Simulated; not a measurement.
**A Fermi-surface study of FeMo₂ (Fmmm)**

```
CELL_PARAMETERS angstrom
0.00000 2.14412 6.44186
1.58061 0.00000 6.44186
1.58061 2.14412 0.00000
ATOMIC_POSITIONS crystal
Fe 0.00000 0.00000 0.00000
Mo 0.33863 0.33863 0.66137
Mo 0.66137 0.66137 0.33863
```

Theory: DFT LDA, scalar-relativistic, plane waves, PAW; levels and slopes on a k mesh at the converged density. Collinear spin polarisation. The levels come from a k mesh of 18×18×18 points. The geometry was not relaxed (residual pressure −16 GPa). Sheets, masses and frequencies are those of this strained cell. The cell comes from a database of computed structures, not from a measurement.

## 1. The sheets

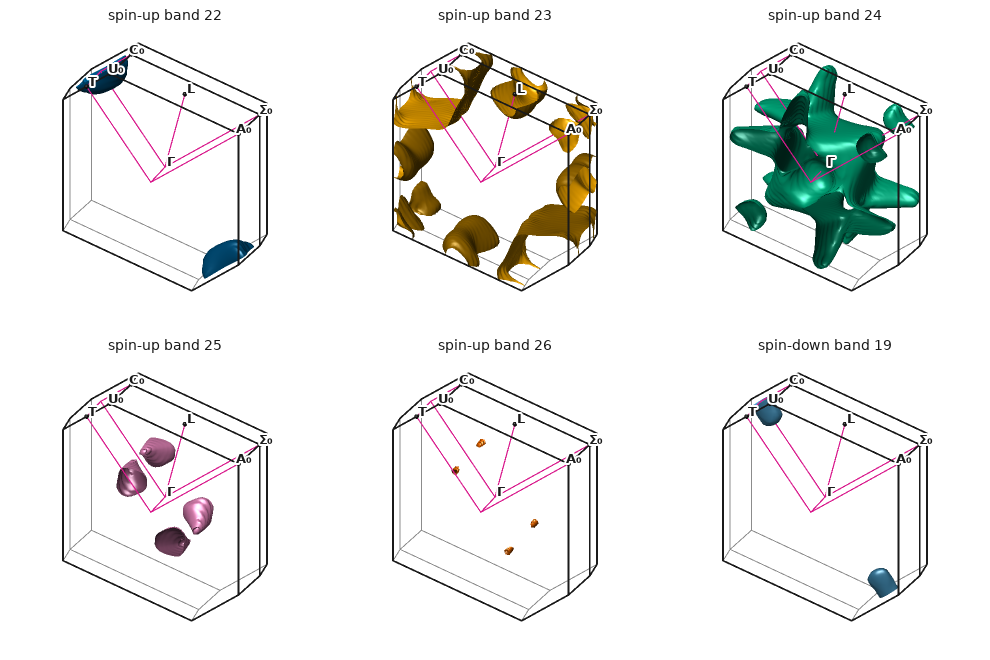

Fermi surface of this crystal. Each panel holds one band. The brighter face of a sheet looks towards empty states. Only the first six of 11 bands are drawn.

Question: Describe the Fermi surface sheet by sheet.

Answer: Eleven bands cross the Fermi level; this is a three-dimensional metal. Spin-down band 25 ends within 2 meV of the level without crossing it.

Spin-up band 22: one hole pocket centred at Y (1.3 % of the zone).
Spin-up band 23: three open hole tubes parallel to Γ–Z.
Spin-up band 24: two electron pockets on the A₀–Z line (each 0.46 % of the zone) and one open electron tube parallel to Γ–Z.
Spin-up band 25: two electron pockets on the T–Z line (each 0.69 % of the zone) and specks under 0.04 % of the zone, which the mesh doesn't resolve and which may come from the interpolation.
Spin-up band 26: specks under 0.04 % of the zone, which the mesh doesn't resolve and which may come from the interpolation.
Spin-down band 19: one hole pocket centred at Y (0.46 % of the zone).
A pocket cut by a face of the zone is counted once with the part on the opposite face.
The shape of the surface of spin-up band 26 changes its kind within 0.04 eV of this level, so small parts may appear, vanish, join or separate.

## 2. The two spins

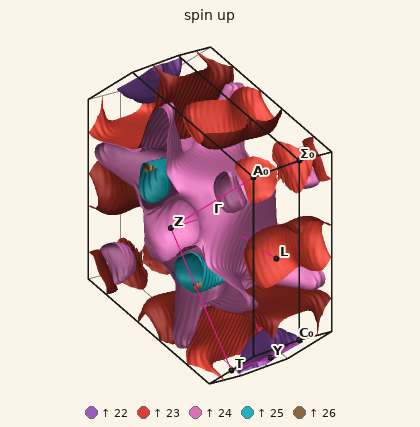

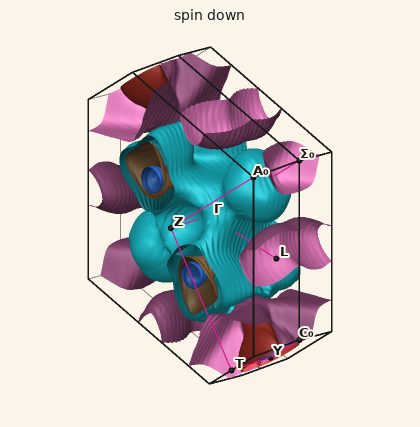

Spin-resolved Fermi surfaces of this crystal; the net moment is 2.0 μB per cell, and spin up is the majority channel.

Question: How do the two spin channels differ at the Fermi level?

Answer: Spin up has five and spin down six bands crossing, with 0.99 and 1.1 states/eV per cell, so (N↑ − N↓)/(N↑ + N↓) = −0.06.

## 3. Speeds

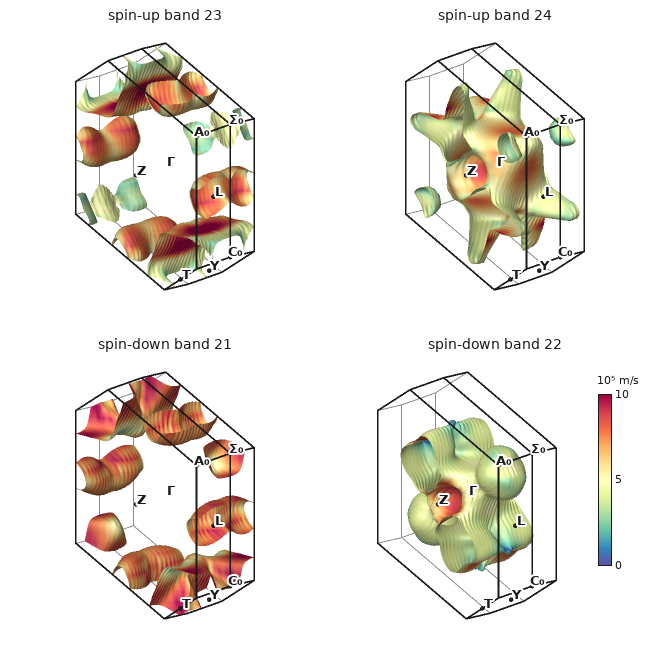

Fermi surface of this crystal (the four sheets of greatest area among eleven bands), coloured by the Fermi speed.

Question: Give the range and mean of the Fermi speed for each band.

Answer: Spin-up band 23: 2.9 to 9.5 × 10⁵ m/s over most of the sheet, 5.6 × 10⁵ m/s on average over states. Spin-up band 24: 2.9 to 8.2 × 10⁵ m/s over most of the sheet, 4.8 × 10⁵ m/s on average over states. Spin-down band 21: 4.2 to 9.7 × 10⁵ m/s over most of the sheet, 6.9 × 10⁵ m/s on average over states. Spin-down band 22: 2.5 to 8.6 × 10⁵ m/s over most of the sheet, 4.1 × 10⁵ m/s on average over states.

## 4. Weight on the atoms

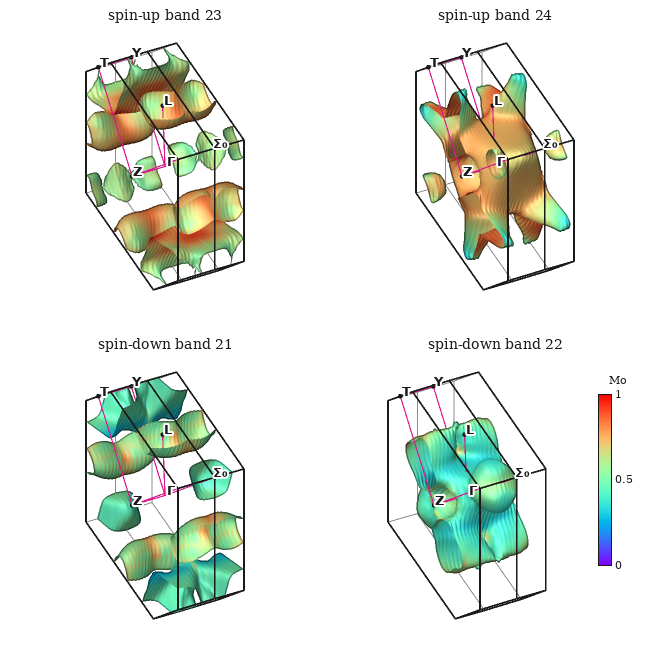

Fermi surface of this crystal (the four sheets of greatest area among eleven bands), coloured by the weight of the states on Mo (Voronoi cells).

Question: On which elements do the states at the Fermi level lie?

Answer: Spin-up band 23: Mo (68 %) and Fe (32 %). Spin-up band 24: Mo (70 %) and Fe (30 %). Spin-down band 21: Fe (52 %) and Mo (48 %). Spin-down band 22: Fe (53 %) and Mo (47 %).

## 5. Cuts and bands

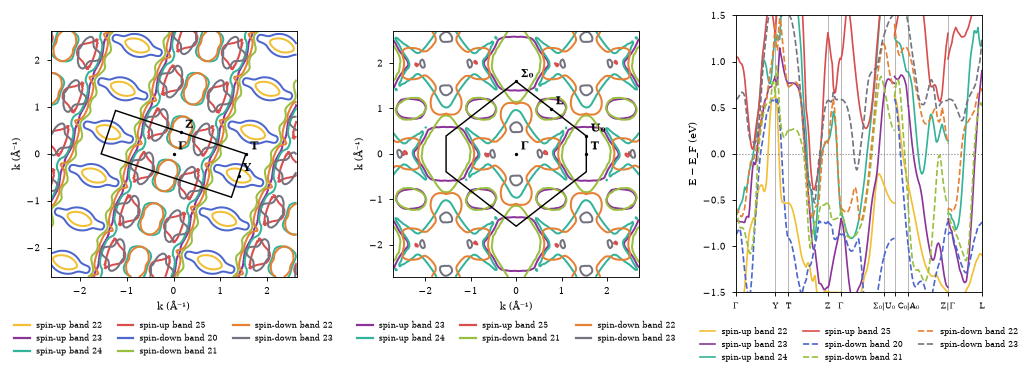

This crystal: cuts through the Fermi surface in the plane through Γ, T and Z and the plane through Γ, T and L, and the bands that cross the Fermi level. Of the eleven bands that cross, the eight with the highest density of states are drawn and listed.

Question: For each band, read its level at the labelled points (eV from the Fermi level).

Answer:
```tsv
band	Γ	T	Z	Y	L
spin-up band 22	−1.50	−0.53	below	+0.63	−1.10
spin-up band 23	−0.71	+0.76	−1.45	+0.84	+0.90
spin-up band 24	−0.65	above	+0.14	+1.26	+1.18
spin-up band 25	+1.03	above	+1.31	+1.28	above
spin-down band 20	−0.88	−0.92	−0.73	+0.60	−0.74
spin-down band 21	−0.60	+0.25	−0.54	+0.62	+0.51
spin-down band 22	−0.58	+0.72	+0.11	+1.41	+0.71
spin-down band 23	+0.59	above	+0.58	above	+1.27
```

Negative values are filled states; "above" and "below" lie outside the plotted window.

The run ends with a net moment of 2.0 μB a cell, the order reached from its starting moments, not necessarily the lowest. Spin-orbit coupling is left out; with Mo it can split, shift or remove sheets. A band edge lies within 0.03 eV of the Fermi level, so pockets and density of states there aren't settled. The mesh is coarse (steps of 0.14 Å⁻¹). Necks and pockets thinner than about two mesh steps aren't resolved, so separate pockets may in truth be joined.

Time for the whole run: 7.2 min on 1 thread of Arm Neoverse N1, on a shared host, peak memory 1.2 GiB.
